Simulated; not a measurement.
Single-point calculation, with input and output: Ga7P8 (charge −1)

- system: Ga7P8 (defect cell, 15 atoms in the cell, total charge −1)
- method: DFT, PBE, plane waves, PAW, spin-polarised

The structure derives from a Materials Project entry.

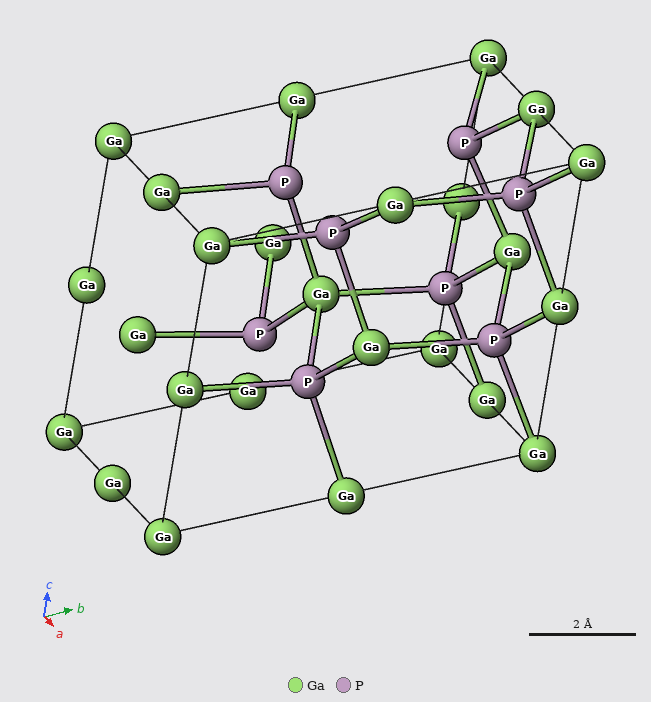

The structure (ball-and-stick view of the cell of the calculation, seen slightly off an axis). Near neighbours in the crystal (not all of them lie inside the picture): Ga has 4 P at 2.39 to 2.41 Å; P has 3 Ga at 2.39 Å; P has 4 Ga at 2.40 to 2.41 Å.

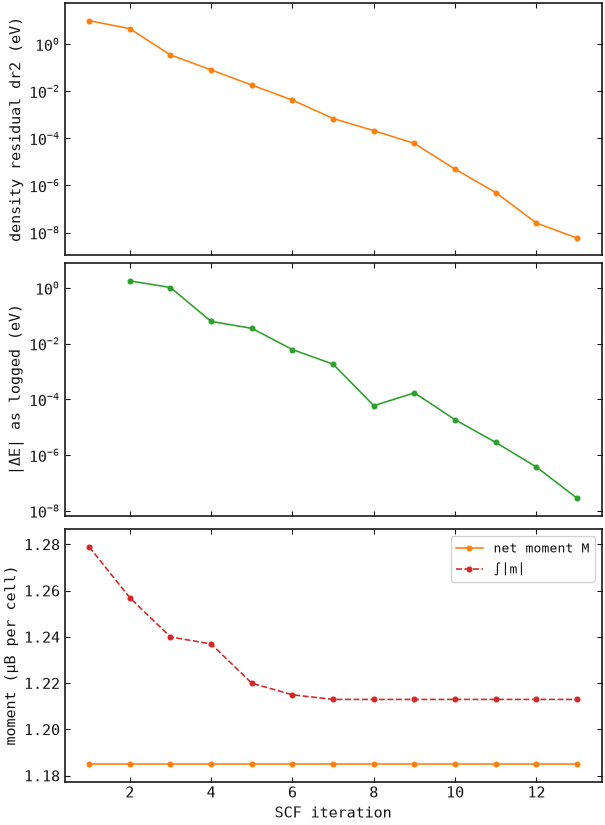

Convergence of the self-consistent field: density residual dr2, size of the energy change and magnetic moment against the SCF iteration. The residual falls at every step. The net moment stays at 1.2 μB per cell.

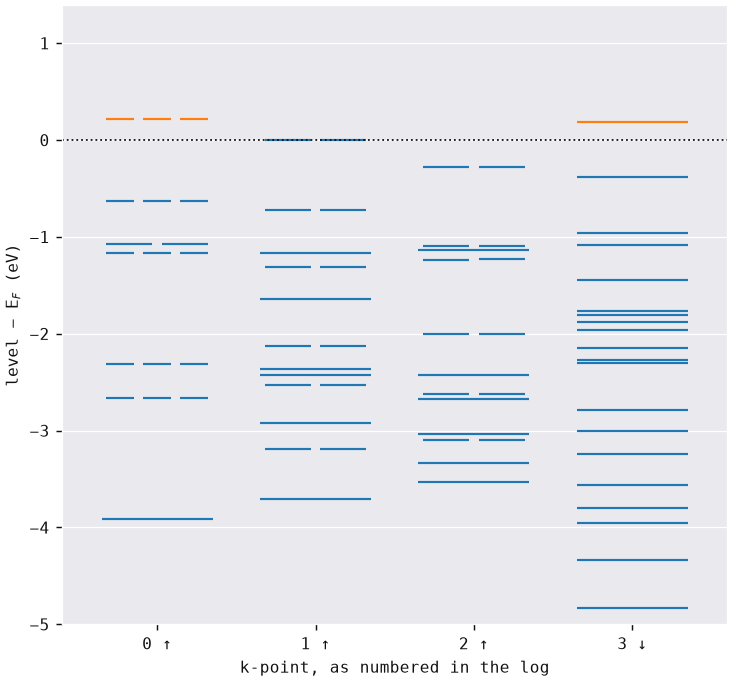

Kohn–Sham levels near the Fermi level (dotted) at the few k-points that the log prints; levels within 0.02 eV of each other stand side by side. The system is metallic on the full mesh.

The input and output of the run follow.

Input
```yaml
crystal:
  lattice:
    - [0.0, 5.5051169776, -5.5051169776]
    - [5.5051169776, 5.5051169776, 0.0]
    - [5.5051169776, 0.0, -5.5051169776]
  atoms:
    - { symbol: Ga, position: [0.4948041109, 0.0051958891, -0.0051958891] }
    - { symbol: Ga, position: [1.0051958891, 0.4948041109, -0.0051958891] }
    - { symbol: Ga, position: [1.0051958891, 0.0051958891, -0.0051958891] }
    - { symbol: Ga, position: [0.4948041109, 0.4948041109, 0.5051958891] }
    - { symbol: Ga, position: [0.4948041109, 0.0051958891, 0.5051958891] }
    - { symbol: Ga, position: [1.0051958891, 0.4948041109, 0.5051958891] }
    - { symbol: Ga, position: [1.0, 0.0, 0.5] }
    - { symbol: P, position: [0.3804512509, 0.3804512509, 0.3586462472], spin: 0.5 }
    - { symbol: P, position: [0.3769553887, 0.8743482038, 0.3743482038] }
    - { symbol: P, position: [0.8743482038, 0.3769553887, 0.3743482038] }
    - { symbol: P, position: [0.8743482038, 0.8743482038, 0.3743482038] }
    - { symbol: P, position: [0.3804512509, 0.3804512509, 0.8804512509], spin: 0.5 }
    - { symbol: P, position: [0.3804512509, 0.8586462472, 0.8804512509], spin: 0.5 }
    - { symbol: P, position: [0.8586462472, 0.3804512509, 0.8804512509], spin: 0.5 }
    - { symbol: P, position: [0.8743482038, 0.8743482038, 0.8769553887] }
  host:
    lattice:
      - [0.0, 2.7525584888, 2.7525584888]
      - [2.7525584888, 0.0, 2.7525584888]
      - [2.7525584888, 2.7525584888, 0.0]
    atoms:
      - { symbol: Ga, position: [0.0, 0.0, 0.0] }
      - { symbol: P, position: [0.25, 0.25, 0.25] }
total_charge: -1
basis:
  ecutwfc: 420
  xc_grid: 2
kpoints:
  mp_grid: { grid: [3, 3, 3], shift: [0.0, 0.0, 0.0] }
hamiltonian:
  xc: pbe
scf:
  occupations: { method: gaussian, width: 0.01 }
  initial_density: { chi_scale: 0.3 }
  n_extra_bands: 4
output:
  forces: true
  eigenvalues: true
magnetization:
  spin_polarized: true
```

Command:
```bash
dft run input.yaml --threads 4 --pin off --max-ram 10240MiB --backend cpu --events-out ev --progress --plain --runs-dir out
```

Log
```
Warning: the band count 70 (scf.n_extra_bands) hosts the net moment |M| = 2.0000 μB (N_el = 132) but caps the reachable moment at 2·n_bands − N_el = 8.0000 μB, below the 82 bands that the automatic rule leaves for it — a moment growing past the seed, or the majority channel's smearing tail, pins there with fewer empty majority states than that count leaves; raise or omit scf.n_extra_bands unless the cap is intended
scf.n_extra_bands = 4 over 66 filled bands (N_el = 132.0): the run solves 70 bands
Engine: dft, x86_64-unknown-linux-gnu
Pseudopotentials: kind: paw
Pseudopotential: Ga, paw, valence charge 13, recommended cutoff 420 eV (normal), Ga.paw
Pseudopotential: P, paw, valence charge 5, recommended cutoff 420 eV (normal), P.paw
Functional definition: PBE
  parameter kappa = 0.804
  parameter beta = 0.06672455060314922
  exchange = pbe_x(kappa = kappa, mu = beta*pi^2/3)
  correlation = pbe_c(beta = beta)
Crystal: 15 atoms, lattice volume = 333.680 Å³
Basis set: ecut = 420 eV, 6423 PW (Γ), exchange–correlation on 108×108×108 points (8 copies of the dense FFT grid, shifted against one another)
Bands: 70, of which v1, the nominal top of the filled ones, is band 66 counted from 1 (65 counted from 0)
Symmetry: 24 space group operations
Space group: F-43m (ITA 216), of the structure as read, at distance tolerance 6.9e-5 Å
Magnetic group: BNS 216.74 (UNI 1576), of the structure as read, at distance tolerance 6.9e-5 Å
k-points: 4 of 27 (time reversal used)
Non-local potential: Ga, projectors of the file, l = 0: 2, l = 1: 2, l = 2: 3, l = 3: 1
Non-local potential: P, projectors of the file, l = 0: 2, l = 1: 2, l = 2: 2
PAW form: soft (Blöchl's): semilocal exchange-correlation on the pseudo side does not see the compensation charge
PAW one-centre angular grid: Ga, 590 points (default); XC on 64 Gauss nodes
PAW one-centre angular grid: P, 110 points (default); XC on 64 Gauss nodes
Initial density: superposition of atomic densities (chi_scale 0.3, normalization cell)
Starting moments: Σ|m| = 2 μB on 4 of 15 sites
Initial wavefunctions: pseudopotential atomic-orbital guess
Functional: x = pbe(κ = 0.804, μ = 0.2195149727645171), c = pbe(β = 0.06672455060314922)
SCF iter   1: F=—  HF=-32526.311873 eV  |F-HF|=—  |Δ(HF+E_count)|=         —  Δρ=2.42e-2 (↑2.27e-2 ↓2.42e-2)  dr2=9.75e0  dr2_m=3.18e-2  M=1.185 μB ∫|m|=1.279 μB  β_m=0.30  ethr=3.10e-3  ⟨swp⟩=6.8  Hψ=2391  notcnv=0
preconditioner: auto → Kerker (q_TF=auto, 2.338 Å⁻¹)  [metal: Δε(μ)=0.000 eV  Ē_g=10.579 eV  σ=0.010 eV  W_gap=0.00  n_scr=64 (ndim 8)  ℏωp=23.4 eV  f_vac=0.000  D(μ)=33.43/eV (n_scr^D=410)]
spin=Collinear: Kerker preconditioning applied to the charge; magnetization (m = ρ↑ − ρ↓) channel mixes plain (no charge-response kernel on spin).
SCF iter   2: F=—  HF=-32524.536770 eV  |F-HF|=—  |Δ(HF+E_count)|=    1.78e0  Δρ=1.66e-2 (↑1.57e-2 ↓1.66e-2)  dr2=4.48e0  dr2_m=1.73e-2  M=1.185 μB ∫|m|=1.257 μB  β_m=0.30  ethr=3.10e-3  ⟨swp⟩=2.0  Hψ=1134  notcnv=0  defer=6
spin-set hold released at iteration 2 (site moments show no strong build): the magnetisation degrees of freedom join the quasi-Newton model from the next iteration; the mixer history was kept
SCF iter   3: F=—  HF=-32523.503338 eV  |F-HF|=—  |Δ(HF+E_count)|=    1.03e0  Δρ=5.96e-3 (↑5.80e-3 ↓5.96e-3)  dr2=3.42e-1  dr2_m=9.82e-3  M=1.185 μB ∫|m|=1.240 μB  β_m=0.30  ethr=3.10e-3  ⟨swp⟩=3.0  Hψ=1081  notcnv=0  defer=6
SCF iter   4: F=—  HF=-32523.440980 eV  |F-HF|=—  |Δ(HF+E_count)|=   6.24e-2  Δρ=2.89e-3 (↑2.89e-3 ↓2.62e-3)  dr2=7.99e-2  dr2_m=8.02e-3  M=1.185 μB ∫|m|=1.237 μB  β_m=0.65  ethr=2.59e-4  ⟨swp⟩=3.1  Hψ=1234  notcnv=0  defer=6
SCF iter   5: F=—  HF=-32523.476327 eV  |F-HF|=—  |Δ(HF+E_count)|=   3.53e-2  Δρ=8.95e-4 (↑8.95e-4 ↓8.77e-4)  dr2=1.80e-2  dr2_m=5.65e-4  M=1.185 μB ∫|m|=1.220 μB  β_m=0.81  ethr=6.06e-5  ⟨swp⟩=3.0  Hψ=844  notcnv=0  defer=6
SCF iter   6: F=—  HF=-32523.482423 eV  |F-HF|=—  |Δ(HF+E_count)|=   6.10e-3  Δρ=3.72e-4 (↑3.72e-4 ↓3.50e-4)  dr2=4.17e-3  dr2_m=9.28e-6  M=1.185 μB ∫|m|=1.215 μB  β_m=0.90  ethr=1.36e-5  ⟨swp⟩=3.1  Hψ=844  notcnv=0  defer=6
SCF iter   7: F=—  HF=-32523.484254 eV  |F-HF|=—  |Δ(HF+E_count)|=   1.83e-3  Δρ=1.52e-4 (↑1.52e-4 ↓1.52e-4)  dr2=6.89e-4  dr2_m=1.64e-6  M=1.185 μB ∫|m|=1.213 μB  β_m=0.91  ethr=3.16e-6  ⟨swp⟩=2.6  Hψ=1114  notcnv=0  defer=6
SCF iter   8: F=—  HF=-32523.484314 eV  |F-HF|=—  |Δ(HF+E_count)|=   5.94e-5  Δρ=1.22e-4 (↑1.22e-4 ↓1.22e-4)  dr2=2.11e-4  dr2_m=9.45e-7  M=1.185 μB ∫|m|=1.213 μB  β_m=0.73  ethr=5.22e-7  ⟨swp⟩=2.9  Hψ=1115  notcnv=0  defer=6
SCF iter   9: F=—  HF=-32523.484143 eV  |F-HF|=—  |Δ(HF+E_count)|=   1.71e-4  Δρ=4.05e-5 (↑4.05e-5 ↓3.82e-5)  dr2=6.02e-5  dr2_m=5.88e-7  M=1.185 μB ∫|m|=1.213 μB  β_m=0.86  ethr=1.60e-7  ⟨swp⟩=2.0  Hψ=1071  notcnv=0  defer=6
SCF iter  10: F=—  HF=-32523.484124 eV  |F-HF|=—  |Δ(HF+E_count)|=   1.85e-5  Δρ=1.24e-5 (↑1.20e-5 ↓1.24e-5)  dr2=4.85e-6  dr2_m=7.59e-9  M=1.185 μB ∫|m|=1.213 μB  β_m=0.93  ethr=4.56e-8  ⟨swp⟩=2.0  Hψ=1082  notcnv=0  defer=6
SCF iter  11: F=—  HF=-32523.484127 eV  |F-HF|=—  |Δ(HF+E_count)|=   2.84e-6  Δρ=4.81e-6 (↑4.67e-6 ↓4.81e-6)  dr2=4.98e-7  dr2_m=1.66e-8  M=1.185 μB ∫|m|=1.213 μB  β_m=0.97  ethr=3.68e-9  ⟨swp⟩=2.0  Hψ=799  notcnv=0  defer=6
SCF iter  12: F=—  HF=-32523.484128 eV  |F-HF|=—  |Δ(HF+E_count)|=   3.72e-7  Δρ=1.52e-6 (↑1.47e-6 ↓1.52e-6)  dr2=2.51e-8  dr2_m=1.74e-9  M=1.185 μB ∫|m|=1.213 μB  β_m=0.98  ethr=7.58e-11  ⟨swp⟩=10.1  Hψ=2603  notcnv=0
SCF iter  13: F=-32523.484128 eV  HF=-32523.484128 eV  |F-HF|=5.49e-9  |Δ(HF+E_count)|=   2.83e-8  Δρ=5.85e-7 (↑5.85e-7 ↓5.75e-7)  dr2=5.83e-9  dr2_m=4.58e-11  M=1.185 μB ∫|m|=1.213 μB  ethr=1.90e-11  ⟨swp⟩=4.0  Hψ=1862  notcnv=0
SCF 1 converged in 13 iterations: F = -32523.484128 eV  dr2 = 5.83e-9
  greatest PAW one-centre occupation: 0.994 electrons in one spin orbital (limit 2), on the Ga atom at site 1 (counted from 0), in its partial waves of l = 2
SCF converged after 13 iterations
Magnetization: 1.1852 μB (66.5926 up, 65.4074 down)
Absolute magnetization: 1.2143 μB (∫|ρ↑−ρ↓|, with the PAW one-centre terms)
Spin contamination: 0.0101 ħ² per cell (⟨S²⟩ above its minimum at these occupations)
Per-site moments (μB) at R_I (Å): [(0.0042106885190043375, 0.9857904020046164), (0.004210688519004525, 0.9857904020046157), (0.004210688519004375, 0.9857904020046164), (0.004210688519004649, 0.9857904020046157), (0.00421068851900431, 0.9857904020046154), (0.004210688519004393, 0.9857904020046157), (0.00046876091849060755, 0.9884389004424582), (0.15442331984753205, 0.9857904020046157), (0.004498568366699794, 0.9884389004424582), (0.004498568366699773, 0.9884389004424582), (0.0044985683666996625, 0.988438900442459), (0.1544233198475323, 0.9857904020046157), (0.1544233198475319, 0.9857904020046154), (0.1544233198475322, 0.9857904020046157), (0.004498568366699863, 0.9884389004424582)]
Free energy (F): -32523.484128 eV
Harris-Foulkes:  -32523.484128 eV  (|F-HF|=5.49e-9)
Internal energy: -32523.482456 eV  (E = F + TS)
E sigma→0 (E₀):  -32523.483292 eV
Entropy (-TS):   -0.001672 eV (-0.111 meV/atom)
Fermi energy:    6.020310 eV
--- Per-component energies (eV) ---
  E_band       = -534.873045
  E_kinetic    = 1367.640592
  E_local      = -16458.463108  (includes V_loc(G=0)·N_el)
  E_nonlocal   = 3246.586022
  E_hartree    = 7571.605489
  E_xc         = -976.661243
  E_vxc        = -893.211012  (∫ρ·V_xc dr)
  E_paw        = -18477.929585  (= ΣΔE_a)
  E_vpaw       = -2940.640574  (= ΣTr[D̂ρ^β])
  E_aug_tail   = -0.000662  (compensation charges beyond the density's cutoff)
  E_ewald      = -8796.259961
  E_smearing   = -0.001672  (= −TS)
  E_closure    = 0.000000  (closes the sum)
  E_deformation_potential = -12.166015  (in the stress; not in F)
  Σ components = -32523.484128   (vs F -32523.484128, Δ=0.00e0)
--- Forces (eV/Å), atoms counted from 1 ---
  atom   1  Ga    -0.00000000    -0.00000000     0.01071087
  atom   2  Ga    -0.01071087    -0.00000000    -0.00000000
  atom   3  Ga    -0.00000000     0.01071087     0.00000000
  atom   4  Ga    -0.00000000    -0.01071087    -0.00000000
  atom   5  Ga     0.01071087    -0.00000000     0.00000000
  atom   6  Ga    -0.00000000    -0.00000000    -0.01071087
  atom   7  Ga    -0.00000000    -0.00000000     0.00000000
  atom   8  P      0.00513505    -0.00513505    -0.00513505
  atom   9  P      0.00253026    -0.00253026     0.00253026
  atom  10  P     -0.00253026    -0.00253026    -0.00253026
  atom  11  P      0.00253026     0.00253026    -0.00253026
  atom  12  P     -0.00513505    -0.00513505     0.00513505
  atom  13  P      0.00513505     0.00513505     0.00513505
  atom  14  P     -0.00513505     0.00513505    -0.00513505
  atom  15  P     -0.00253026     0.00253026     0.00253026
  max |Σ_I F_I| component: 7.55e-16 eV/Å
--- Band table (eV; the first three rows and the last of 8) ---
  k-point 0 ↑: bands = ["-8.7590", "-8.7590", "-8.7590", "-8.6943", "-8.6714", "-8.6714", "-8.6714", "-8.6482", "-8.6482", "-8.6384", "-8.6384", "-8.6384", "-8.5980", "-8.5980", "-8.5980", "-8.5948", "-8.5948", "-8.5948", "-8.5929", "-8.5929", "-8.5564", "-8.5564", "-8.5564", "-8.5554", "-8.5534", "-8.5534", "-8.5302", "-8.5302", "-8.5302", "-8.5249", "-8.5249", "-8.5249", "-8.5193", "-8.5163", "-8.5163", "-6.1790", "-4.3369", "-4.3369", "-4.3369", "-3.9937", "-3.4318", "-3.4318", "-3.4318", "-0.6572", "-0.6572", "-0.6204", "-0.4175", "-0.4175", "-0.4175", "2.1100", "3.3599", "3.3599", "3.3599", "3.7070", "3.7070", "3.7070", "4.8575", "4.8575", "4.8575", "4.9476", "4.9476", "5.3941", "5.3941", "5.3941", "6.2413", "6.2413", "6.2413", "7.4635", "7.4635", "7.4635"]
  k-point 1 ↑: bands = ["-8.7542", "-8.7542", "-8.7514", "-8.6890", "-8.6738", "-8.6687", "-8.6687", "-8.6452", "-8.6452", "-8.6390", "-8.6370", "-8.6370", "-8.6093", "-8.5990", "-8.5990", "-8.5969", "-8.5969", "-8.5873", "-8.5873", "-8.5851", "-8.5669", "-8.5669", "-8.5635", "-8.5494", "-8.5494", "-8.5482", "-8.5373", "-8.5373", "-8.5328", "-8.5288", "-8.5235", "-8.5235", "-8.5235", "-8.5189", "-8.5189", "-5.8596", "-4.9565", "-4.2009", "-4.2009", "-4.0208", "-3.7490", "-3.7490", "-3.5443", "-0.2409", "-0.1934", "-0.1934", "-0.1197", "-0.1197", "0.7826", "2.3165", "2.8282", "2.8282", "3.0966", "3.4948", "3.4948", "3.5943", "3.6528", "3.8947", "3.8947", "4.3760", "4.7094", "4.7094", "4.8507", "5.2927", "5.2927", "6.0203", "6.0203", "7.7539", "8.0803", "8.0803"]
  k-point 2 ↑: bands = ["-8.7515", "-8.7515", "-8.7507", "-8.6860", "-8.6720", "-8.6682", "-8.6682", "-8.6512", "-8.6442", "-8.6438", "-8.6332", "-8.6332", "-8.6075", "-8.5984", "-8.5984", "-8.5970", "-8.5912", "-8.5912", "-8.5904", "-8.5867", "-8.5720", "-8.5720", "-8.5578", "-8.5536", "-8.5465", "-8.5449", "-8.5368", "-8.5349", "-8.5349", "-8.5271", "-8.5266", "-8.5266", "-8.5258", "-8.5235", "-8.5166", "-5.7486", "-4.6252", "-4.4539", "-4.4539", "-4.4231", "-3.9769", "-3.3777", "-3.3777", "-0.5110", "-0.2604", "0.2932", "0.2932", "0.3549", "0.7927", "2.4899", "2.6859", "2.9197", "2.9197", "2.9805", "3.3410", "3.4006", "3.4006", "3.5956", "4.0141", "4.0141", "4.7863", "4.7965", "4.8883", "4.9208", "4.9208", "5.7398", "5.7398", "7.8517", "8.7221", "8.7992"]
  k-point 3 ↓: bands = ["-8.7494", "-8.7487", "-8.7463", "-8.6787", "-8.6664", "-8.6578", "-8.6568", "-8.6493", "-8.6421", "-8.6419", "-8.6331", "-8.6244", "-8.6108", "-8.5958", "-8.5951", "-8.5922", "-8.5918", "-8.5874", "-8.5843", "-8.5788", "-8.5700", "-8.5689", "-8.5599", "-8.5467", "-8.5447", "-8.5388", "-8.5376", "-8.5355", "-8.5347", "-8.5297", "-8.5270", "-8.5257", "-8.5226", "-8.5189", "-8.5169", "-5.3467", "-5.0264", "-4.8263", "-4.2454", "-3.9899", "-3.5248", "-3.4807", "-3.4074", "-0.2440", "-0.2313", "0.1695", "0.5500", "1.1843", "1.6873", "2.0648", "2.2176", "2.4579", "2.7749", "3.0106", "3.2316", "3.7220", "3.7449", "3.8766", "4.0605", "4.1389", "4.2109", "4.2517", "4.5709", "4.9366", "5.0561", "5.6420", "6.2033", "8.4991", "8.7816", "8.9138"]
```

Key numbers

| quantity | value |
| --- | --- |
| outcome | converged |
| electrons treated | 132 |
| free energy | −32523.4841 eV |
| Fermi energy | 6.020 eV |
| gap on the k-point mesh | none (metallic) |
| net moment of the cell | 1.19 μB |
| integrated absolute moment | 1.21 μB |
| largest force (length of the vector) | 0.011 eV/Å |
| hardware | 4 threads of AMD EPYC (Zen 3), 189 GiB of memory available, shared host |
| wall time | 24 s (CPU time 64 s) |
| peak memory | 0.89 GiB |

Settings chosen away from the usual ones: scf.initial_density.chi_scale set to 0.3; scf.n_extra_bands set to 4.
